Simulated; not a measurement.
# BrH3O3Zr: single points with varied inputs

How do the results and run time of BrH3O3Zr respond when the settings are drawn wide?

Program: an electronic-structure code, Gaussian basis. Level of theory: the settings change from run to run. These are calculated values, not measurements.

## 1. The molecule

An earlier PBE0-D4 in a triple-zeta def2 set relaxation fixed the geometry. Zr takes a core potential in def2 sets; no spin-orbit term is included.

SMILES `[OH][Zr]([OH])([OH])[Br]`, 8 atoms, charge 0, spin multiplicity 1.

Atoms are counted from 1 here; the program's logs count them from 0.

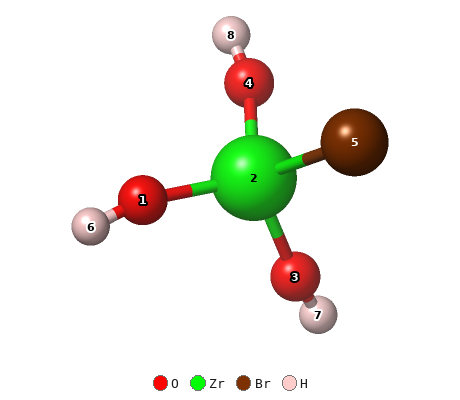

The geometry (oxygen red, zirconium green, bromine brown, hydrogen pink); atoms are numbered from 1 in the order of the file.

## 2. r2SCAN50/def2-TZVPD

Options: unrestricted orbitals, coordinates scaled by 1.12, D3(BJ) with three-body dispersion.

in.yaml reads:

```yaml
crystal:
  periodic: [false, false, false]
  atoms:
    - {symbol: O, position_ang: [-0.888283, 1.810804, -0.395743]}
    - {symbol: Zr, position_ang: [-0.068954, -0.029638, 0.324652]}
    - {symbol: O, position_ang: [-0.940731, -1.677320, -0.725425]}
    - {symbol: O, position_ang: [2.054118, -0.036593, 0.060042]}
    - {symbol: Br, position_ang: [-0.657788, -0.283002, 3.099268]}
    - {symbol: H, position_ang: [-1.465838, 2.546947, -0.908138]}
    - {symbol: H, position_ang: [-1.095166, -2.565180, -1.296291]}
    - {symbol: H, position_ang: [3.062641, 0.233970, -0.158366]}
basis:
  gaussian: {orbitals: def2-TZVPD}
magnetization: {spin_polarized: true, initial_magnetization: 0}
hamiltonian: {xc: {name: r2SCAN50}, dispersion: d3bjatm}
```

Command:

```bash
dft run in.yaml --threads 4 --pin off --events-out ev --progress --plain --max-ram 10444MiB
```

Output:

```text
Functional definition: r2SCAN50
  name "r2SCAN50"
  cite "Bursch, Neugebauer, Ehlert & Grimme, J. Chem. Phys. 156, 134105 (2022) doi:10.1063/5.0086040"
  cite "Furness, Kaplan, Ning, Perdew & Sun, J. Phys. Chem. Lett. 11, 8208 (2020) doi:10.1021/acs.jpclett.0c02405"
  cite "Furness, Kaplan, Ning, Perdew & Sun, J. Phys. Chem. Lett. 11, 9248 (2020) doi:10.1021/acs.jpclett.0c03077"
  parent r2scan
  parameter a = 0.5
  parameter k0 = 0.174
  parameter k1 = 0.065
  parameter a1 = 4.9479
  exchange = (1 - a)*r2scan_x(k0 = k0, k1 = k1, a1 = a1) + a*exact_x
  correlation = r2scan_c
1704 factors; their error is unknown
mean field evaluation 1: about -77501.8104 eV, gradient 6.3e1 eV
mean field evaluation 2: about -77411.1027 eV, gradient 1.7e2 eV
mean field evaluation 4: about -77516.0327 eV, gradient 5.6e0 eV
mean field evaluation 8: about -77516.9409 eV, gradient 5.5e-1 eV
mean field evaluation 16: about -77516.9413 eV, gradient 4.2e-4 eV
mean field -77516.94129901 eV, -2848.6950498686 hartree, gradient 2.4e-5 eV, S^2 0.000000; 0 other end points of the search recorded, 0 dependent functions left out
reference -77516.94131782 eV, -2848.6950505598 hartree; 37, 37 occupied and 207, 207 virtual orbitals, 1704 factors
Total energy: -77517.00385179 eV, -2848.6973486409 hartree
```

Wall time 18 s (4 threads of Arm Neoverse V1, shared host); peak memory 1.1 GiB.

⟨S²⟩ 0.000.

## 3. B97M-V/x2c-TZVPPall

This run has unrestricted orbitals.

in.yaml reads:

```yaml
crystal:
  periodic: [false, false, false]
  atoms:
    - {symbol: O, position_ang: [-0.793109, 1.616789, -0.353342]}
    - {symbol: Zr, position_ang: [-0.061566, -0.026463, 0.289868]}
    - {symbol: O, position_ang: [-0.839938, -1.497607, -0.647701]}
    - {symbol: O, position_ang: [1.834034, -0.032672, 0.053609]}
    - {symbol: Br, position_ang: [-0.587310, -0.252680, 2.767203]}
    - {symbol: H, position_ang: [-1.308784, 2.274059, -0.810838]}
    - {symbol: H, position_ang: [-0.977827, -2.290339, -1.157403]}
    - {symbol: H, position_ang: [2.734501, 0.208902, -0.141398]}
basis:
  gaussian: {orbitals: x2c-TZVPPall}
magnetization: {spin_polarized: true, initial_magnetization: 0}
hamiltonian: {xc: {name: B97M-V}}
output: {forces: true}
```

The command is unchanged.

Output, shortened:

```text
Functional definition: B97M-V
  name "B97M-V"
  cite "Mardirossian & Head-Gordon, J. Chem. Phys. 142, 074111 (2015) doi:10.1063/1.4907719"
  cite "Becke, J. Chem. Phys. 107, 8554 (1997) doi:10.1063/1.475007"
  cite "Vydrov & Van Voorhis, J. Chem. Phys. 133, 244103 (2010) doi:10.1063/1.3521275"
  # Of w^i u^j: cxij and so on, Table III.
[...]
  gx(w, u) = cx00 + cx01*u + cx02*u^2 + (cx10 + cx11*u)*w
  gss(w, u) = css00 + css02*u^2 + css10*w + (css32*w^3 + css42*w^4)*u^2
  gos(w, u) = cos00 + cos01*u + cos03*u^3 + cos10*w + cos32*w^3*u^2
[...]
      + integral(e_c_pw_mod_opposite_spin*gos(b97_w_opposite, b97_u_opposite)) + vv10(b, c)
1547 factors; their error is unknown
[...]
mean field -175005.83341491 eV, -6431.3457547834 hartree, gradient 1.8e-5 eV, S^2 0.000000; 0 other end points of the search recorded, 0 dependent functions left out
[...]
reference -175005.83352055 eV, -6431.3457586656 hartree; 51, 51 occupied and 211, 211 virtual orbitals, 1547 factors
Total energy: -175005.83352055 eV, -6431.3457586656 hartree
Relativity: scalar
Atom 0 at    -0.793109     1.616789    -0.353342 Å, force    -0.151094     0.262345    -0.124570 eV/Å
Atom 1 at    -0.061566    -0.026463     0.289868 Å, force    -0.014975    -0.006572     0.071808 eV/Å
Atom 2 at    -0.839938    -1.497607    -0.647701 Å, force    -0.100665    -0.265508    -0.162649 eV/Å
Atom 3 at     1.834034    -0.032672     0.053609 Å, force     0.322315     0.034149    -0.044805 eV/Å
Atom 4 at    -0.587310    -0.252680     2.767203 Å, force    -0.003218    -0.001560     0.014756 eV/Å
Atom 5 at    -1.308784     2.274059    -0.810838 Å, force     0.113405    -0.164395     0.095092 eV/Å
Atom 6 at    -0.977827    -2.290339    -1.157403 Å, force     0.048218     0.183496     0.113610 eV/Å
Atom 7 at     2.734501     0.208902    -0.141398 Å, force    -0.213986    -0.041955     0.036757 eV/Å
Dipole moment:     0.165838     0.071324    -0.781070 e Å
```

Run time: 35 s. Hardware: 4 threads of Arm Neoverse V1, shared host; peak memory 0.81 GiB.

Largest force 0.327 eV/Å, dipole 3.85 D, ⟨S²⟩ 0.000.

## 4. wB97X-V/def2-mTZVP

Options: coordinates scaled by 1.05, density fitting with def2-universal-jkfit, high accuracy.

in.yaml reads:

```yaml
crystal:
  periodic: [false, false, false]
  atoms:
    - {symbol: O, position_ang: [-0.832765, 1.697629, -0.371009]}
    - {symbol: Zr, position_ang: [-0.064645, -0.027786, 0.304362]}
    - {symbol: O, position_ang: [-0.881935, -1.572488, -0.680086]}
    - {symbol: O, position_ang: [1.925736, -0.034306, 0.056290]}
    - {symbol: Br, position_ang: [-0.616676, -0.265314, 2.905564]}
    - {symbol: H, position_ang: [-1.374223, 2.387762, -0.851379]}
    - {symbol: H, position_ang: [-1.026719, -2.404856, -1.215273]}
    - {symbol: H, position_ang: [2.871226, 0.219347, -0.148468]}
basis:
  gaussian: {orbitals: def2-mTZVP, fitting: {mean_field: def2-universal-jkfit}}
hamiltonian: {xc: {name: wB97X-V}}
accuracy: high
```

The command is unchanged.

Output, shortened:

```text
Functional definition: wB97X-V
  name "wB97X-V"
  cite "Mardirossian & Head-Gordon, Phys. Chem. Chem. Phys. 16, 9904 (2014) doi:10.1039/C3CP54374A"
  cite "Becke, J. Chem. Phys. 107, 8554 (1997) doi:10.1063/1.475007"
  cite "Vydrov & Van Voorhis, J. Chem. Phys. 133, 244103 (2010) doi:10.1063/1.3521275"
[...]
      + integral(e_c_pw_opposite_spin*poly(b97_u_opposite, cos0, cos1)) + vv10(b, c)
806 factors; integrals over basis functions are off by at most 9.2e-1 eV
806 factors; integrals over basis functions are off by at most 2.4e-5 eV
[...]
mean field -77516.23963053 eV, -2848.6692640276 hartree, gradient 5.2e-8 eV, S^2 0.000000; 0 other end points of the search recorded, 0 dependent functions left out
reference -77516.23963016 eV, -2848.6692640140 hartree; 37, 37 occupied and 113, 113 virtual orbitals, 806 factors
Total energy: -77516.23963016 eV, -2848.6692640140 hartree
```

Wall time 34 s (4 threads of Arm Neoverse V1, shared host); peak memory 0.84 GiB.

## 5. LC-wPBE/def2-SVP

in.yaml reads:

```yaml
crystal:
  periodic: [false, false, false]
  atoms:
    - {symbol: O, position_ang: [-0.793109, 1.616789, -0.353342]}
    - {symbol: Zr, position_ang: [-0.061566, -0.026463, 0.289868]}
    - {symbol: O, position_ang: [-0.839938, -1.497607, -0.647701]}
    - {symbol: O, position_ang: [1.834034, -0.032672, 0.053609]}
    - {symbol: Br, position_ang: [-0.587310, -0.252680, 2.767203]}
    - {symbol: H, position_ang: [-1.308784, 2.274059, -0.810838]}
    - {symbol: H, position_ang: [-0.977827, -2.290339, -1.157403]}
    - {symbol: H, position_ang: [2.734501, 0.208902, -0.141398]}
basis:
  gaussian: {orbitals: def2-SVP}
hamiltonian: {xc: {name: LC-wPBE}}
output: {forces: true}
```

Launched as before.

Output, shortened:

```text
Functional definition: LC-wPBE
  name "LC-wPBE"
  cite "Vydrov & Scuseria, J. Chem. Phys. 125, 234109 (2006) doi:10.1063/1.2409292"
  cite "Heyd & Scuseria, J. Chem. Phys. 120, 7274 (2004) doi:10.1063/1.1668634"
  cite "Ernzerhof & Perdew, J. Chem. Phys. 109, 3313 (1998) doi:10.1063/1.476928"
  cite "Perdew, Burke & Ernzerhof, Phys. Rev. Lett. 77, 3865 (1996) doi:10.1103/PhysRevLett.77.3865"
  parent pbe
[...]
1226 factors; their error is unknown
364 factors; integrals over basis functions are off by at most 1.5e-5 eV
[...]
mean field -77498.33286371 eV, -2848.0112024845 hartree, gradient 4.4e-5 eV, S^2 0.000000; 0 other end points of the search recorded, 0 dependent functions left out
[...]
reference -77498.33286372 eV, -2848.0112024850 hartree; 37, 37 occupied and 83, 83 virtual orbitals, 1226 factors
Total energy: -77498.33286372 eV, -2848.0112024850 hartree
Atom 0 at    -0.793109     1.616789    -0.353342 Å, force     0.128884    -0.296772     0.085777 eV/Å
Atom 1 at    -0.061566    -0.026463     0.289868 Å, force    -0.013293    -0.005522     0.062872 eV/Å
Atom 2 at    -0.839938    -1.497607    -0.647701 Å, force     0.153519     0.261252     0.141982 eV/Å
Atom 3 at     1.834034    -0.032672     0.053609 Å, force    -0.334230     0.013033     0.015824 eV/Å
Atom 4 at    -0.587310    -0.252680     2.767203 Å, force     0.005576     0.002338    -0.026258 eV/Å
Atom 5 at    -1.308784     2.274059    -0.810838 Å, force    -0.116262     0.226312    -0.102408 eV/Å
Atom 6 at    -0.977827    -2.290339    -1.157403 Å, force    -0.095198    -0.216745    -0.138368 eV/Å
Atom 7 at     2.734501     0.208902    -0.141398 Å, force     0.271005     0.016104    -0.039421 eV/Å
Dipole moment:     0.189664     0.081581    -0.893327 e Å
```

Wall time 2.1 s (4 threads of Arm Neoverse V1, shared host).

Largest force 0.335 eV/Å, dipole 4.40 D.

## 6. wPBEh/def2-TZVPP

This run has unrestricted orbitals.

Changes to in.yaml since step 5:

```diff
@@ -12,4 +12,5 @@
 basis:
-  gaussian: {orbitals: def2-SVP}
-hamiltonian: {xc: {name: LC-wPBE}}
+  gaussian: {orbitals: def2-TZVPP}
+magnetization: {spin_polarized: true, initial_magnetization: 0}
+hamiltonian: {xc: {name: wPBEh}}
 output: {forces: true}
```

Same command.

Output, shortened:

```text
Functional definition: wPBEh
  name "wPBEh"
  cite "Heyd, Scuseria & Ernzerhof, J. Chem. Phys. 118, 8207 (2003) doi:10.1063/1.1564060"
  cite "Krukau, Vydrov, Izmaylov & Scuseria, J. Chem. Phys. 125, 224106 (2006) doi:10.1063/1.2404663"
  cite "Heyd & Scuseria, J. Chem. Phys. 120, 7274 (2004) doi:10.1063/1.1668634"
  cite "Ernzerhof & Perdew, J. Chem. Phys. 109, 3313 (1998) doi:10.1063/1.476928"
  cite "Perdew, Burke & Ernzerhof, Phys. Rev. Lett. 77, 3865 (1996) doi:10.1103/PhysRevLett.77.3865"
  parent pbe
[...]
1433 factors; their error is unknown
106 factors; integrals over basis functions are off by at most 8.2e-7 eV
[...]
mean field -77512.63347333 eV, -2848.5367401949 hartree, gradient 5.4e-5 eV, S^2 0.000000; 0 other end points of the search recorded, 0 dependent functions left out
[...]
reference -77512.63354409 eV, -2848.5367427953 hartree; 37, 37 occupied and 202, 202 virtual orbitals, 1433 factors
Total energy: -77512.63354409 eV, -2848.5367427953 hartree
Atom 0 at    -0.793109     1.616789    -0.353342 Å, force    -0.046645     0.084023    -0.041439 eV/Å
Atom 1 at    -0.061566    -0.026463     0.289868 Å, force     0.008359     0.003697    -0.038805 eV/Å
Atom 2 at    -0.839938    -1.497607    -0.647701 Å, force    -0.032596    -0.083861    -0.053784 eV/Å
Atom 3 at     1.834034    -0.032672     0.053609 Å, force     0.102801     0.009810    -0.016448 eV/Å
Atom 4 at    -0.587310    -0.252680     2.767203 Å, force    -0.013252    -0.005749     0.062432 eV/Å
Atom 5 at    -1.308784     2.274059    -0.810838 Å, force     0.041035    -0.062515     0.033894 eV/Å
Atom 6 at    -0.977827    -2.290339    -1.157403 Å, force     0.020233     0.068043     0.041441 eV/Å
Atom 7 at     2.734501     0.208902    -0.141398 Å, force    -0.079935    -0.013448     0.012709 eV/Å
Dipole moment:     0.169158     0.072762    -0.796724 e Å
```

It took 11 s on 4 threads of Arm Neoverse V1, shared host; peak memory 0.97 GiB.

Largest force 0.105 eV/Å, dipole 3.93 D, ⟨S²⟩ 0.000.

[end of part 1 of 2]
